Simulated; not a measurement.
Run report: AlIn$_{15}$Ga$_{16}$As$_{32}$, single-point calculation (part 1 of 3)

AlIn$_{15}$Ga$_{16}$As$_{32}$ (defect cell, 64 atoms in the cell), computed with DFT PBE, scalar-relativistic, plane waves, PAW, spin-polarised.

The structure derives from a Materials Project entry.

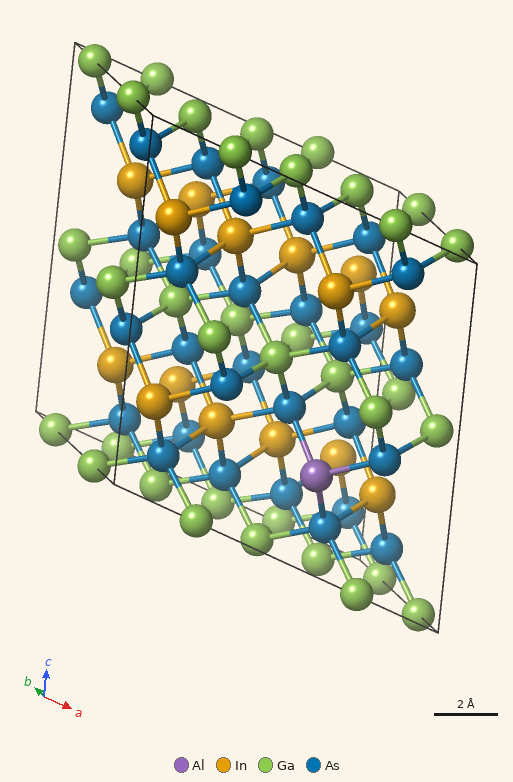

The structure as given in the input (ball-and-stick view of the cell of the calculation, seen slightly off an axis). An atom can appear more than once, as a periodic image. Near neighbours in the periodic cell (some may lie outside the picture): Al has 4 As at 2.51 Å; In has 4 As at 2.66 to 2.67 Å; Ga has 4 As at 2.52 to 2.54 Å; As has 1 Al at 2.51 Å, 2 Ga at 2.53 to 2.54 Å and 1 In at 2.66 to 2.67 Å; As has 2 Ga at 2.52 to 2.53 Å and 2 In at 2.66 to 2.67 Å.

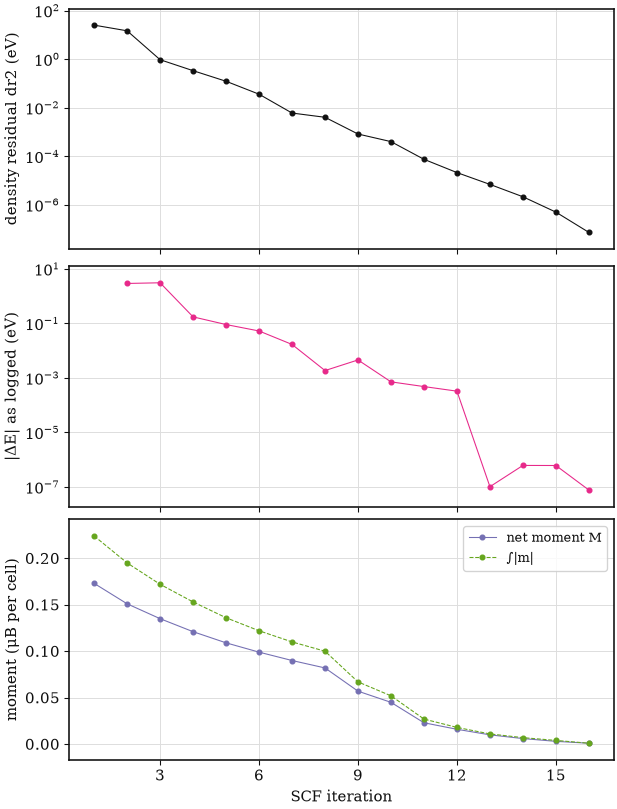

Convergence of the self-consistent field: density residual dr2, size of the energy change and magnetic moment against the SCF iteration. The residual falls at every step. The net moment goes from 0.2 to 0.0 μB per cell, and ∫|m| falls to zero.

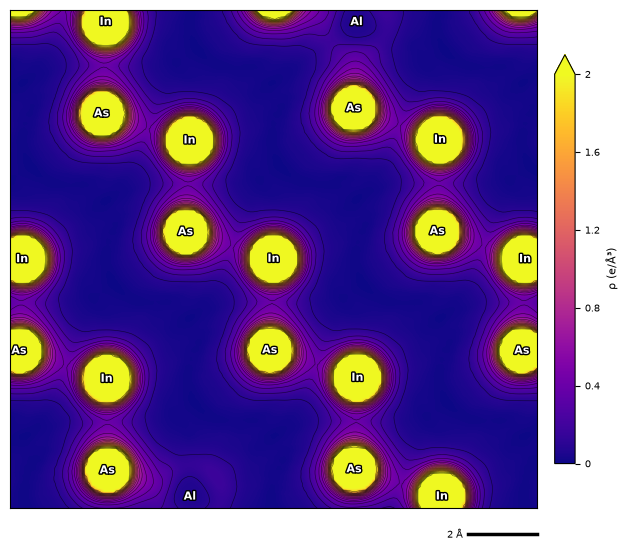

Valence pseudo-density on the (11̄0) plane of the calculation cell. Atoms in the plane: Al, In and As. Al–As (2.51 Å): the density is about 0.45 e/Å³ at the midpoint. In–As (2.66 Å): ρ is about 0.4 e/Å³ halfway. Away from the nuclei the density in this plane falls to 0.003 e/Å³ at its lowest. The fields are those of the smooth PAW valence density.

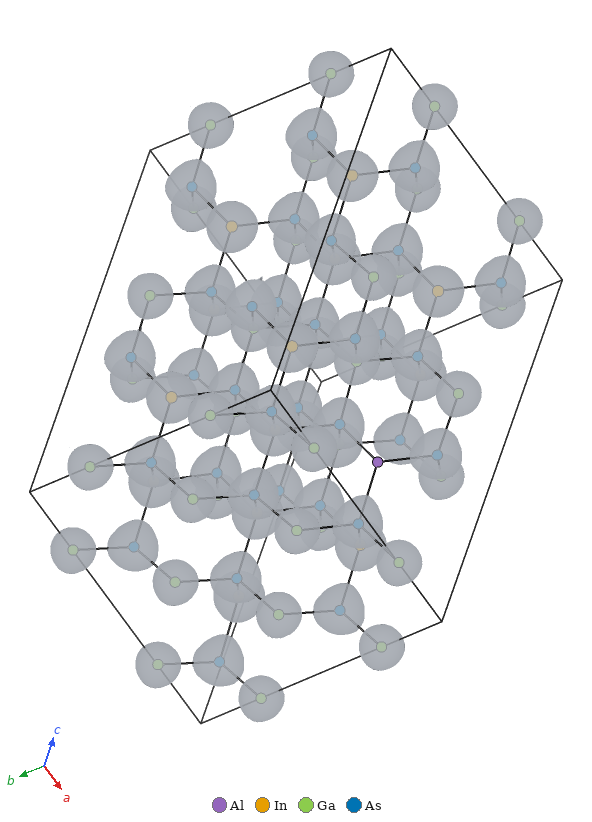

Isosurface of the valence pseudo-density at 0.5 e/Å³ (grey), seen at an oblique angle. Sticks mark near contacts. The outline is the calculation cell. At this value the density breaks into separate islands; it holds about 75 % of the electrons treated as valence (semicore included). It is pinched off along the Al–As (2.51 Å), Ga–As (2.52 Å) and In–As (2.66 Å) contacts. On the grid the lowest density along these lines, outside the cores, is 0.33 e/Å³ (Al–As, 2.51 Å), 0.36 e/Å³ (Ga–As, 2.52 Å) and 0.4 e/Å³ (In–As, 2.66 Å).

The input that produced these results follows, with the program's output.

**Input**
```yaml
crystal:
  lattice:
    - [-8.450002, -8.450002, 0.0]
    - [8.450002, -8.450002, 0.0]
    - [0.0, 8.450002, 11.924296]
  atoms:
    - { symbol: Al, position: [0.6250221912, 0.1251298968, 0.2503075698], spin: 0.2 }
    - { symbol: In, position: [0.8748300394, 0.3747930658, 0.7497224644] }
    - { symbol: In, position: [0.6247979267, 0.124790257, 0.7504617449] }
    - { symbol: In, position: [0.8726901244, 0.3727876028, 0.2497314199] }
    - { symbol: In, position: [0.6251266756, 0.624443794, 0.7497711662] }
    - { symbol: In, position: [0.873098645, 0.8773321337, 0.2504890205] }
    - { symbol: In, position: [0.1249692445, 0.1249315013, 0.2500208228] }
    - { symbol: In, position: [0.3749681079, 0.3750699637, 0.7502482165] }
    - { symbol: In, position: [0.6249568353, 0.6250813501, 0.2500133939] }
    - { symbol: In, position: [0.8750093388, 0.8749950294, 0.7502890679] }
    - { symbol: In, position: [0.1243718431, 0.1252001931, 0.7496359479] }
    - { symbol: In, position: [0.3770879394, 0.373236095, 0.2503374347] }
    - { symbol: In, position: [0.125554149, 0.6256689706, 0.7504941687] }
    - { symbol: In, position: [0.3768047333, 0.8768686024, 0.2494774388] }
    - { symbol: In, position: [0.1249105354, 0.6249318904, 0.2502335717] }
    - { symbol: In, position: [0.3750702926, 0.8751563362, 0.7503785467] }
    - { symbol: Ga, position: [0.7489207823, 0.0011374448, 0.0032122832] }
    - { symbol: Ga, position: [-0.0038853346, 0.2489098214, 0.4971859409] }
    - { symbol: Ga, position: [0.748367147, 0.0009925511, 0.4972242452] }
    - { symbol: Ga, position: [-0.0009293201, 0.2496303323, -1.104e-05] }
    - { symbol: Ga, position: [0.7489976676, 0.4962453937, 0.4972843161] }
    - { symbol: Ga, position: [0.0008633181, 0.7502472744, 0.0001144617] }
    - { symbol: Ga, position: [0.2540198838, 0.0018691372, 0.0030548934] }
    - { symbol: Ga, position: [0.5010113584, 0.2480650904, 0.4971616841] }
    - { symbol: Ga, position: [0.7496320388, 0.4992449379, 1.19359e-05] }
    - { symbol: Ga, position: [-0.0003608196, 0.7507816648, 0.5001772114] }
    - { symbol: Ga, position: [0.2491587267, 0.0003321635, 0.5001045004] }
    - { symbol: Ga, position: [0.5011737026, 0.2489482168, 0.0030049577] }
    - { symbol: Ga, position: [0.2508658227, 0.4996142278, 0.5001488272] }
    - { symbol: Ga, position: [0.5018187517, 0.754059704, 0.003055552] }
    - { symbol: Ga, position: [0.2503025059, 0.5006837101, 1.81957e-05] }
    - { symbol: Ga, position: [0.5003877591, 0.7493269531, 0.5001040452] }
    - { symbol: As, position: [0.8071955809, 0.0705015843, 0.3777130662], spin: 0.2 }
    - { symbol: As, position: [0.8163743265, 0.066879636, 0.886783961] }
    - { symbol: As, position: [0.5703451793, 0.3072766124, 0.3776636668], spin: 0.2 }
    - { symbol: As, position: [0.8181148952, 0.5677329732, 0.8858544899] }
    - { symbol: As, position: [0.3173745736, 0.0671634364, 0.3853129049] }
    - { symbol: As, position: [0.5669345253, 0.3165136484, 0.8866723163] }
    - { symbol: As, position: [0.8178941572, 0.5678838949, 0.3853164442] }
    - { symbol: As, position: [0.3171686854, 0.0680194219, 0.8852283101] }
    - { symbol: As, position: [0.5678611094, 0.8172511963, 0.885253242] }
    - { symbol: As, position: [0.0678133876, 0.3179797035, 0.385307046] }
    - { symbol: As, position: [0.3196815212, 0.5702059112, 0.886735128] }
    - { symbol: As, position: [0.5672475523, 0.8175480166, 0.3853403647] }
    - { symbol: As, position: [0.0676625378, 0.3180391368, 0.8858781281] }
    - { symbol: As, position: [0.3183645346, 0.5662983227, 0.3847125683] }
    - { symbol: As, position: [0.0701330648, 0.8197313066, 0.8867932179] }
    - { symbol: As, position: [0.0661674435, 0.8182695508, 0.384666701] }
    - { symbol: As, position: [0.9328511768, 0.4328991862, 0.6150497814] }
    - { symbol: As, position: [0.6821415468, 0.1820211433, 0.6150140667] }
    - { symbol: As, position: [0.9316860596, 0.4317769722, 0.1155944339] }
    - { symbol: As, position: [0.6795721137, 0.1797090594, 0.122753945], spin: 0.2 }
    - { symbol: As, position: [0.9326470801, 0.9319976831, 0.11494473] }
    - { symbol: As, position: [0.433608244, 0.4302619318, 0.6136661554] }
    - { symbol: As, position: [0.6827864046, 0.6822887751, 0.1149023044] }
    - { symbol: As, position: [0.930344232, 0.9335115498, 0.6138021211] }
    - { symbol: As, position: [0.1800034493, 0.1832293308, 0.6136507706] }
    - { symbol: As, position: [0.4321343639, 0.4326513114, 0.1149117445] }
    - { symbol: As, position: [0.6830817216, 0.6799814399, 0.6136854991] }
    - { symbol: As, position: [0.1821351923, 0.1828129277, 0.1149060824] }
    - { symbol: As, position: [0.4429292161, 0.9430646453, 0.1226643634], spin: 0.2 }
    - { symbol: As, position: [0.1837500034, 0.6835883461, 0.1157754596] }
    - { symbol: As, position: [0.4319381549, 0.9320213893, 0.614411756] }
    - { symbol: As, position: [0.1823318958, 0.682242441, 0.6143810513] }
magnetization:
  spin_polarized: true
basis:
  ecutwfc: 420
  fft_grid_basis: typed
kpoints:
  mp_grid: { grid: [1, 1, 1] }
hamiltonian:
  xc: pbe
  pseudopotentials: { kind: paw }
scf:
  occupations: { method: gaussian, width: 0.05 }
output:
  forces: true
  stress: false
  eigenvalues: true
  bader: true
  write_density: true
  volumetric_format: npy
  populations: true
```

Launch command:
```bash
dft run input.yaml --threads 8 --pin off --max-ram 16384MiB --backend cpu --events-out ev --progress --plain --runs-dir out
```

**Log**
```
Engine: dft, aarch64-unknown-linux-gnu
Pseudopotentials: kind: paw
Pseudopotential: Al, paw, valence charge 3, recommended cutoff 420 eV (normal), Al.paw
Pseudopotential: In, paw, valence charge 13, recommended cutoff 420 eV (normal), In.paw
Pseudopotential: Ga, paw, valence charge 13, recommended cutoff 420 eV (normal), Ga.paw
Pseudopotential: As, paw, valence charge 15, recommended cutoff 420 eV (normal), As.paw
Functional definition: PBE
  parameter kappa = 0.804
  parameter beta = 0.06672455060314922
  exchange = pbe_x(kappa = kappa, mu = beta*pi^2/3)
  correlation = pbe_c(beta = beta)
Crystal: 64 atoms, lattice volume = 1702.850 Å³
Basis set: ecut = 420 eV, 33395 PW (Γ), exchange–correlation on 160×160×200 points (8 copies of the dense FFT grid, shifted against one another)
Bands: 533, of which v1, the nominal top of the filled ones, is band 443 counted from 1 (442 counted from 0)
Symmetry: 1 space group operations
Space group: P1 (ITA 1), of the structure as read, at distance tolerance 1.2e-4 Å
Magnetic group: BNS 1.1 (UNI 1), of the structure as read, at distance tolerance 1.2e-4 Å
k-points: 1
Non-local potential: Al, projectors of the file, l = 0: 2, l = 1: 2, l = 2: 1
Non-local potential: In, projectors of the file, l = 0: 2, l = 1: 2, l = 2: 2, l = 3: 2
Non-local potential: Ga, projectors of the file, l = 0: 2, l = 1: 2, l = 2: 3, l = 3: 1
Non-local potential: As, projectors of the file, l = 0: 2, l = 1: 2, l = 2: 3, l = 3: 1
PAW form: soft (Blöchl's): semilocal exchange-correlation on the pseudo side does not see the compensation charge
PAW one-centre angular grid: Al, 110 points (default); XC on 64 Gauss nodes
PAW one-centre angular grid: In, 590 points (default); XC on 64 Gauss nodes
PAW one-centre angular grid: Ga, 590 points (default); XC on 64 Gauss nodes
PAW one-centre angular grid: As, 590 points (default); XC on 64 Gauss nodes
Initial density: superposition of atomic densities (chi_scale 0.1, normalization cell)
Starting moments: Σ|m| = 1 μB on 5 of 64 sites
Initial wavefunctions: pseudopotential atomic-orbital guess
Functional: x = pbe(κ = 0.804, μ = 0.2195149727645171), c = pbe(β = 0.06672455060314922)
iter 1 solved again at ethr=2.82e-3 eV; its pass at ethr=3.10e-3 eV (dr2=2.49e1 eV) is discarded
```

The run behind this (64 atoms in its input) took 2.4 min (wall time) on 8 threads of Arm Neoverse V1, with a peak memory of 4.6 GiB. The host was shared, so the time is rough. The program was a development build.
